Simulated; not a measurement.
**BGeH (singlet): wB97M-V, B2PLYP over a scan of the distance B2–H3, cc-pVTZ**

How well do these functionals follow the top wave-function level for BGeH (singlet) over a scan of the distance B2–H3?

Program: an electronic-structure code, Gaussian basis. Level of theory: cc-pVTZ, all electrons in the functionals, frozen cores in the correlation of double hybrids and RPA. These are calculated values, not measurements.

Plan: wB97M-V, B2PLYP, at 0.957 Å; 1.075 Å; 1.188 Å; 1.321 Å; 1.431 Å; 1.628 Å; 1.900 Å; 2.151 Å; 2.568 Å; 3.202 Å; 3.985 Å (not every functional at every point).

28 further runs of the same task are left out: 2 for a mislabelled method, 1 for a known fault of the program, 22 that didn't finish, 3 set aside as unsound or not needed.

## 1. What is computed

The geometry derives from a PBE0/def2-TZVP stationary point (not a proven minimum). One bond is set to the value named and the two fragments are kept rigid. No spin-orbit coupling is included. The filled d shell of Ge may be among the frozen orbitals whatever the setting's name suggests; the logs give the count.

3 atoms, charge 0, spin multiplicity 1.

Atoms are counted from 1 here; the program's logs count them from 0.

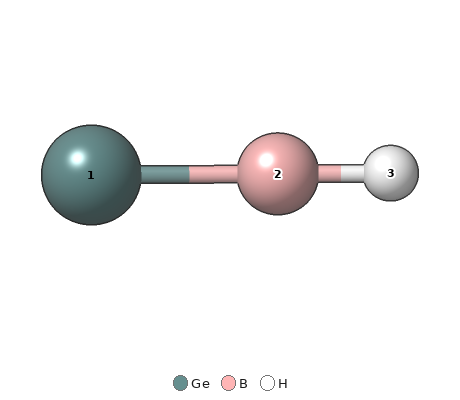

The structure; germanium teal, boron pink, hydrogen white; atoms are numbered from 1 in the order of the file.

No dispersion term is added; wB97M-V holds VV10 nonlocal correlation.

The geometry shown and the zero of energy belong to the point 1.188 Å. The yardstick, UCCSD(T), and other wave-function levels (R restricted, U unrestricted, valence and pair active spaces) come from earlier runs.

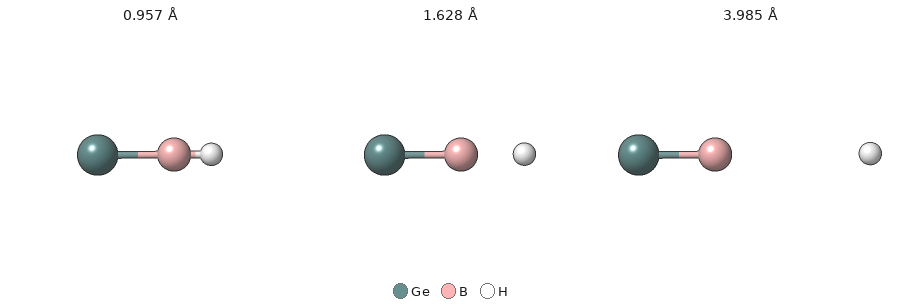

Three points of the scan; sticks are drawn by distance.

## 2. wB97M-V, 0.957 Å

The input, in.yaml:

```yaml
crystal:
  periodic: [false, false, false]
  atoms:
    - {symbol: Ge, position_ang: [0.000000, 0.000000, 1.627540]}
    - {symbol: B, position_ang: [0.000000, 0.000000, -0.335270]}
    - {symbol: H, position_ang: [0.000000, 0.000000, -1.292270]}
basis:
  gaussian: {orbitals: cc-pVTZ}
magnetization: {spin_polarized: true, initial_magnetization: 0}
hamiltonian: {xc: {name: wB97M-V}}
output: {forces: true, orbitals: {seedname: orbitals}}
```

Command:

```
dft run in.yaml --threads 1 --pin off --events-out ev --progress --plain --max-ram 2393MiB
```

The program printed, cut to the lines that bear on the results:

```text
Functional definition: wB97M-V
  name "wB97M-V"
  cite "Mardirossian & Head-Gordon, J. Chem. Phys. 144, 214110 (2016) doi:10.1063/1.4952647"
  cite "Becke, J. Chem. Phys. 107, 8554 (1997) doi:10.1063/1.475007"
  cite "Vydrov & Van Voorhis, J. Chem. Phys. 133, 244103 (2010) doi:10.1063/1.3521275"
  # Of w^i u^j: cxij and so on, Table III.
[...]
  gx(w, u) = 1 - cx + cx01*u + cx10*w
  gss(w, u) = css00 + css04*u^4 + css10*w + css20*w^2 + css43*w^4*u^3
  gos(w, u) = cos00 + cos10*w + (cos20 + cos21*u)*w^2 + (cos60 + cos61*u)*w^6
[...]
      + integral(e_c_pw_mod_opposite_spin*gos(b97_w_opposite, b97_u_opposite)) + vv10(b, c)
679 factors; their error is unknown
131 factors; integrals over basis functions are off by at most 1.2e-4 eV
[...]
mean field -57204.15170397 eV, -2102.2138007541 hartree, gradient 9.5e-6 eV, S^2 1.002650; 5 other end points of the search recorded, 0 dependent functions left out
[...]
reference -57204.15173719 eV, -2102.2138019750 hartree; 19, 19 occupied and 68, 68 virtual orbitals, 679 factors
Total energy: -57204.15173719 eV, -2102.2138019750 hartree
Atom 0 at     0.000000     0.000000     1.627540 Å, force     0.000000    -0.000000    -0.599252 eV/Å
Atom 1 at     0.000000     0.000000    -0.335270 Å, force     0.000000    -0.000000    10.831312 eV/Å
Atom 2 at     0.000000     0.000000    -1.292270 Å, force    -0.000000     0.000000   -10.232061 eV/Å
Dipole moment:     0.000000     0.000000    -0.172122 e Å
```

Run time: 33 s. Hardware: 1 thread of Arm Neoverse V2, shared host; peak memory 0.26 GiB.

From the report: ⟨S²⟩ of the determinant 1.003 (pure singlet: 0.00). The determinant is far from a pure spin state, so its energy mixes those of several spin states (harmless only where they are near-degenerate, as at dissociation).

## 3. wB97M-V, 1.075 Å

The input, in.yaml:

```yaml
crystal:
  periodic: [false, false, false]
  atoms:
    - {symbol: Ge, position_ang: [0.000000, 0.000000, 1.666873]}
    - {symbol: B, position_ang: [0.000000, 0.000000, -0.295937]}
    - {symbol: H, position_ang: [0.000000, 0.000000, -1.370937]}
basis:
  gaussian: {orbitals: cc-pVTZ}
magnetization: {spin_polarized: true, initial_magnetization: 0}
hamiltonian: {xc: {name: wB97M-V}}
output: {forces: true, orbitals: {seedname: orbitals}}
```

Launched as before.

The program printed:

```text
Functional definition: wB97M-V
  name "wB97M-V"
  cite "Mardirossian & Head-Gordon, J. Chem. Phys. 144, 214110 (2016) doi:10.1063/1.4952647"
  cite "Becke, J. Chem. Phys. 107, 8554 (1997) doi:10.1063/1.475007"
  cite "Vydrov & Van Voorhis, J. Chem. Phys. 133, 244103 (2010) doi:10.1063/1.3521275"
  # Of w^i u^j: cxij and so on, Table III.
  parameter omega = 0.3/bohr
  parameter cx = 0.15
  parameter cx01 = 1.007
  parameter cx10 = 0.259
  parameter css00 = 0.443
  parameter css04 = -1.437
  parameter css10 = -4.535
  parameter css20 = -3.390
  parameter css43 = 4.278
  parameter cos00 = 1.000
  parameter cos10 = 1.358
  parameter cos20 = 2.924
  parameter cos21 = -8.812
  parameter cos60 = -1.390
  parameter cos61 = 9.142
  parameter b = 6.0
  parameter c = 0.01
  gx(w, u) = 1 - cx + cx01*u + cx10*w
  gss(w, u) = css00 + css04*u^4 + css10*w + css20*w^2 + css43*w^4*u^3
  gos(w, u) = cos00 + cos10*w + (cos20 + cos21*u)*w^2 + (cos60 + cos61*u)*w^6
  exchange = spin_sum(e_x_unif_sr(omega)*gx(b97_w, b97_u_x)) + cx*exact_x_sr(omega) + exact_x_lr(omega)
  correlation = spin_sum(e_c_pw_mod_same_spin*gss(b97_w, b97_u_same))
      + integral(e_c_pw_mod_opposite_spin*gos(b97_w_opposite, b97_u_opposite)) + vv10(b, c)
679 factors; their error is unknown
131 factors; integrals over basis functions are off by at most 1.2e-4 eV
mean field evaluation 1: about -57203.5189 eV, gradient 1.2e1 eV
mean field evaluation 2: about -57203.9069 eV, gradient 8.6e0 eV
mean field evaluation 4: about -57204.3359 eV, gradient 4.7e-1 eV
mean field evaluation 8: about -57204.4568 eV, gradient 1.2e-2 eV
mean field evaluation 16: about -57204.5306 eV, gradient 5.2e-1 eV
mean field evaluation 32: about -57204.2650 eV, gradient 6.6e-1 eV
mean field -57204.92175281 eV, -2102.2420995272 hartree, gradient 9.4e-6 eV, S^2 1.002650; 5 other end points of the search recorded, 0 dependent functions left out
the calculation of the forces begins
reference -57204.92178611 eV, -2102.2421007510 hartree; 19, 19 occupied and 68, 68 virtual orbitals, 679 factors
Total energy: -57204.92178611 eV, -2102.2421007510 hartree
Atom 0 at     0.000000     0.000000     1.666873 Å, force    -0.000000    -0.000000    -0.542766 eV/Å
Atom 1 at     0.000000     0.000000    -0.295937 Å, force    -0.000000    -0.000000     4.006990 eV/Å
Atom 2 at     0.000000     0.000000    -1.370937 Å, force    -0.000000    -0.000000    -3.464224 eV/Å
Dipole moment:    -0.000000    -0.000000    -0.153237 e Å
```

Wall time 31 s (1 thread of Arm Neoverse V2, shared host); peak memory 0.26 GiB.

From the report: ⟨S²⟩ of the determinant 1.003 (pure singlet: 0.00). The determinant is far from a pure spin state, so its energy mixes those of several spin states (harmless only where they are near-degenerate, as at dissociation).

## 4. wB97M-V, 1.188 Å

The input, in.yaml:

```yaml
crystal:
  periodic: [false, false, false]
  atoms:
    - {symbol: Ge, position_ang: [0.000000, 0.000000, 1.704490]}
    - {symbol: B, position_ang: [0.000000, 0.000000, -0.258320]}
    - {symbol: H, position_ang: [0.000000, 0.000000, -1.446169]}
basis:
  gaussian: {orbitals: cc-pVTZ}
magnetization: {spin_polarized: true, initial_magnetization: 0}
hamiltonian: {xc: {name: wB97M-V}}
output: {orbitals: {seedname: orbitals}}
```

Same command.

The program printed, cut to the lines that bear on the results:

```text
Functional definition: wB97M-V
  name "wB97M-V"
  cite "Mardirossian & Head-Gordon, J. Chem. Phys. 144, 214110 (2016) doi:10.1063/1.4952647"
  cite "Becke, J. Chem. Phys. 107, 8554 (1997) doi:10.1063/1.475007"
  cite "Vydrov & Van Voorhis, J. Chem. Phys. 133, 244103 (2010) doi:10.1063/1.3521275"
  # Of w^i u^j: cxij and so on, Table III.
[...]
  gx(w, u) = 1 - cx + cx01*u + cx10*w
[...]
      + integral(e_c_pw_mod_opposite_spin*gos(b97_w_opposite, b97_u_opposite)) + vv10(b, c)
679 factors; their error is unknown
131 factors; integrals over basis functions are off by at most 1.2e-4 eV
[...]
mean field -57205.08619149 eV, -2102.2481425370 hartree, gradient 8.7e-6 eV, S^2 1.002650; 5 other end points of the search recorded, 0 dependent functions left out
reference -57205.08622483 eV, -2102.2481437624 hartree; 19, 19 occupied and 68, 68 virtual orbitals, 679 factors
Total energy: -57205.08622483 eV, -2102.2481437624 hartree
```

Wall time 31 s (1 thread of Arm Neoverse V2, shared host); peak memory 0.26 GiB.

From the report: ⟨S²⟩ of the determinant 1.003 (pure singlet: 0.00). The determinant is far from a pure spin state, so its energy mixes those of several spin states (harmless only where they are near-degenerate, as at dissociation).

## 5. wB97M-V, 1.321 Å

The input, in.yaml:

```yaml
crystal:
  periodic: [false, false, false]
  atoms:
    - {symbol: Ge, position_ang: [0.000000, 0.000000, 1.748873]}
    - {symbol: B, position_ang: [0.000000, 0.000000, -0.213937]}
    - {symbol: H, position_ang: [0.000000, 0.000000, -1.534937]}
basis:
  gaussian: {orbitals: cc-pVTZ}
magnetization: {spin_polarized: true, initial_magnetization: 0}
hamiltonian: {xc: {name: wB97M-V}}
output: {orbitals: {seedname: orbitals}}
```

The command is unchanged.

The program printed, cut to the lines that bear on the results:

```text
Functional definition: wB97M-V
  name "wB97M-V"
  cite "Mardirossian & Head-Gordon, J. Chem. Phys. 144, 214110 (2016) doi:10.1063/1.4952647"
  cite "Becke, J. Chem. Phys. 107, 8554 (1997) doi:10.1063/1.475007"
  cite "Vydrov & Van Voorhis, J. Chem. Phys. 133, 244103 (2010) doi:10.1063/1.3521275"
  # Of w^i u^j: cxij and so on, Table III.
[...]
  gx(w, u) = 1 - cx + cx01*u + cx10*w
[...]
      + integral(e_c_pw_mod_opposite_spin*gos(b97_w_opposite, b97_u_opposite)) + vv10(b, c)
679 factors; their error is unknown
131 factors; integrals over basis functions are off by at most 1.2e-4 eV
[...]
mean field -57204.88511430 eV, -2102.2407530866 hartree, gradient 2.7e-5 eV, S^2 1.002652; 5 other end points of the search recorded, 0 dependent functions left out
reference -57204.88514777 eV, -2102.2407543167 hartree; 19, 19 occupied and 68, 68 virtual orbitals, 679 factors
Total energy: -57204.88514777 eV, -2102.2407543167 hartree
```

It took 31 s on 1 thread of Arm Neoverse V2, shared host; peak memory 0.26 GiB.

From the report: ⟨S²⟩ of the determinant 1.003 (pure singlet: 0.00). The determinant is far from a pure spin state, so its energy mixes those of several spin states (harmless only where they are near-degenerate, as at dissociation).

From 1.188 Å: +19.4 kJ/mol.

## 6. wB97M-V, 1.431 Å

The input, in.yaml:

```yaml
crystal:
  periodic: [false, false, false]
  atoms:
    - {symbol: Ge, position_ang: [0.000000, 0.000000, 1.785540]}
    - {symbol: B, position_ang: [0.000000, 0.000000, -0.177270]}
    - {symbol: H, position_ang: [0.000000, 0.000000, -1.608270]}
basis:
  gaussian: {orbitals: cc-pVTZ}
magnetization: {spin_polarized: true, initial_magnetization: 0}
hamiltonian: {xc: {name: wB97M-V}}
output: {forces: true, orbitals: {seedname: orbitals}}
```

The command is unchanged.

The program printed:

```text
Functional definition: wB97M-V
  name "wB97M-V"
  cite "Mardirossian & Head-Gordon, J. Chem. Phys. 144, 214110 (2016) doi:10.1063/1.4952647"
  cite "Becke, J. Chem. Phys. 107, 8554 (1997) doi:10.1063/1.475007"
  cite "Vydrov & Van Voorhis, J. Chem. Phys. 133, 244103 (2010) doi:10.1063/1.3521275"
  # Of w^i u^j: cxij and so on, Table III.
  parameter omega = 0.3/bohr
  parameter cx = 0.15
  parameter cx01 = 1.007
  parameter cx10 = 0.259
  parameter css00 = 0.443
  parameter css04 = -1.437
  parameter css10 = -4.535
  parameter css20 = -3.390
  parameter css43 = 4.278
  parameter cos00 = 1.000
  parameter cos10 = 1.358
  parameter cos20 = 2.924
  parameter cos21 = -8.812
  parameter cos60 = -1.390
  parameter cos61 = 9.142
  parameter b = 6.0
  parameter c = 0.01
  gx(w, u) = 1 - cx + cx01*u + cx10*w
  gss(w, u) = css00 + css04*u^4 + css10*w + css20*w^2 + css43*w^4*u^3
  gos(w, u) = cos00 + cos10*w + (cos20 + cos21*u)*w^2 + (cos60 + cos61*u)*w^6
  exchange = spin_sum(e_x_unif_sr(omega)*gx(b97_w, b97_u_x)) + cx*exact_x_sr(omega) + exact_x_lr(omega)
  correlation = spin_sum(e_c_pw_mod_same_spin*gss(b97_w, b97_u_same))
      + integral(e_c_pw_mod_opposite_spin*gos(b97_w_opposite, b97_u_opposite)) + vv10(b, c)
679 factors; their error is unknown
131 factors; integrals over basis functions are off by at most 1.2e-4 eV
mean field evaluation 1: about -57203.5364 eV, gradient 8.1e0 eV
mean field evaluation 2: about -57203.7904 eV, gradient 5.7e0 eV
mean field evaluation 4: about -57203.9609 eV, gradient 2.9e-1 eV
mean field evaluation 8: about -57204.0812 eV, gradient 2.1e-1 eV
mean field evaluation 16: about -57204.0814 eV, gradient 3.3e-5 eV
mean field evaluation 32: about -57203.8671 eV, gradient 8.6e-1 eV
mean field -57204.54658835 eV, -2102.2283124877 hartree, gradient 8.2e-6 eV, S^2 1.002656; 5 other end points of the search recorded, 0 dependent functions left out
the calculation of the forces begins
reference -57204.54662202 eV, -2102.2283137249 hartree; 19, 19 occupied and 68, 68 virtual orbitals, 679 factors
Total energy: -57204.54662202 eV, -2102.2283137249 hartree
Atom 0 at     0.000000     0.000000     1.785540 Å, force     0.000000    -0.000000    -0.397435 eV/Å
Atom 1 at     0.000000     0.000000    -0.177270 Å, force     0.000000    -0.000000    -3.110883 eV/Å
Atom 2 at     0.000000     0.000000    -1.608270 Å, force     0.000000     0.000000     3.508318 eV/Å
Dipole moment:    -0.000000    -0.000000    -0.049653 e Å
```

Wall time 33 s (1 thread of Arm Neoverse V2, shared host); peak memory 0.26 GiB.

From the report: ⟨S²⟩ of the determinant 1.003 (pure singlet: 0.00). The determinant is far from a pure spin state, so its energy mixes those of several spin states (harmless only where they are near-degenerate, as at dissociation).

From 1.188 Å: +52.1 kJ/mol.

## 7. wB97M-V, 1.628 Å

The input, in.yaml:

```yaml
crystal:
  periodic: [false, false, false]
  atoms:
    - {symbol: Ge, position_ang: [0.000000, 0.000000, 1.851207]}
    - {symbol: B, position_ang: [0.000000, 0.000000, -0.111603]}
    - {symbol: H, position_ang: [0.000000, 0.000000, -1.739603]}
basis:
  gaussian: {orbitals: cc-pVTZ}
magnetization: {spin_polarized: true, initial_magnetization: 0}
hamiltonian: {xc: {name: wB97M-V}}
output: {forces: true, orbitals: {seedname: orbitals}}
```

Launched as before.

The program printed:

```text
Functional definition: wB97M-V
  name "wB97M-V"
  cite "Mardirossian & Head-Gordon, J. Chem. Phys. 144, 214110 (2016) doi:10.1063/1.4952647"
  cite "Becke, J. Chem. Phys. 107, 8554 (1997) doi:10.1063/1.475007"
  cite "Vydrov & Van Voorhis, J. Chem. Phys. 133, 244103 (2010) doi:10.1063/1.3521275"
  # Of w^i u^j: cxij and so on, Table III.
  parameter omega = 0.3/bohr
  parameter cx = 0.15
  parameter cx01 = 1.007
  parameter cx10 = 0.259
  parameter css00 = 0.443
  parameter css04 = -1.437
  parameter css10 = -4.535
  parameter css20 = -3.390
  parameter css43 = 4.278
  parameter cos00 = 1.000
  parameter cos10 = 1.358
  parameter cos20 = 2.924
  parameter cos21 = -8.812
  parameter cos60 = -1.390
  parameter cos61 = 9.142
  parameter b = 6.0
  parameter c = 0.01
  gx(w, u) = 1 - cx + cx01*u + cx10*w
  gss(w, u) = css00 + css04*u^4 + css10*w + css20*w^2 + css43*w^4*u^3
  gos(w, u) = cos00 + cos10*w + (cos20 + cos21*u)*w^2 + (cos60 + cos61*u)*w^6
  exchange = spin_sum(e_x_unif_sr(omega)*gx(b97_w, b97_u_x)) + cx*exact_x_sr(omega) + exact_x_lr(omega)
  correlation = spin_sum(e_c_pw_mod_same_spin*gss(b97_w, b97_u_same))
      + integral(e_c_pw_mod_opposite_spin*gos(b97_w_opposite, b97_u_opposite)) + vv10(b, c)
679 factors; their error is unknown
131 factors; integrals over basis functions are off by at most 1.2e-4 eV
mean field evaluation 1: about -57202.7839 eV, gradient 7.5e0 eV
mean field evaluation 2: about -57203.0485 eV, gradient 5.3e0 eV
mean field evaluation 4: about -57203.1904 eV, gradient 2.7e-1 eV
mean field evaluation 8: about -57203.3127 eV, gradient 2.4e-2 eV
mean field evaluation 16: about -57203.3869 eV, gradient 5.2e-1 eV
mean field evaluation 32: about -57203.1316 eV, gradient 6.1e-1 eV
mean field -57203.77948631 eV, -2102.2001220075 hartree, gradient 2.6e-5 eV, S^2 1.002664; 5 other end points of the search recorded, 0 dependent functions left out
the calculation of the forces begins
reference -57203.77952044 eV, -2102.2001232617 hartree; 19, 19 occupied and 68, 68 virtual orbitals, 679 factors
Total energy: -57203.77952044 eV, -2102.2001232617 hartree
Atom 0 at     0.000000     0.000000     1.851207 Å, force    -0.000000     0.000000    -0.313646 eV/Å
Atom 1 at     0.000000     0.000000    -0.111603 Å, force    -0.000000    -0.000000    -3.791468 eV/Å
Atom 2 at     0.000000     0.000000    -1.739603 Å, force     0.000000     0.000000     4.105115 eV/Å
Dipole moment:    -0.000000     0.000000     0.030987 e Å
```

It took 32 s on 1 thread of Arm Neoverse V2, shared host; peak memory 0.26 GiB.

From the report: ⟨S²⟩ of the determinant 1.003 (pure singlet: 0.00). The determinant is far from a pure spin state, so its energy mixes those of several spin states (harmless only where they are near-degenerate, as at dissociation).

From 1.188 Å: +126.1 kJ/mol.

[end of part 1 of 3]
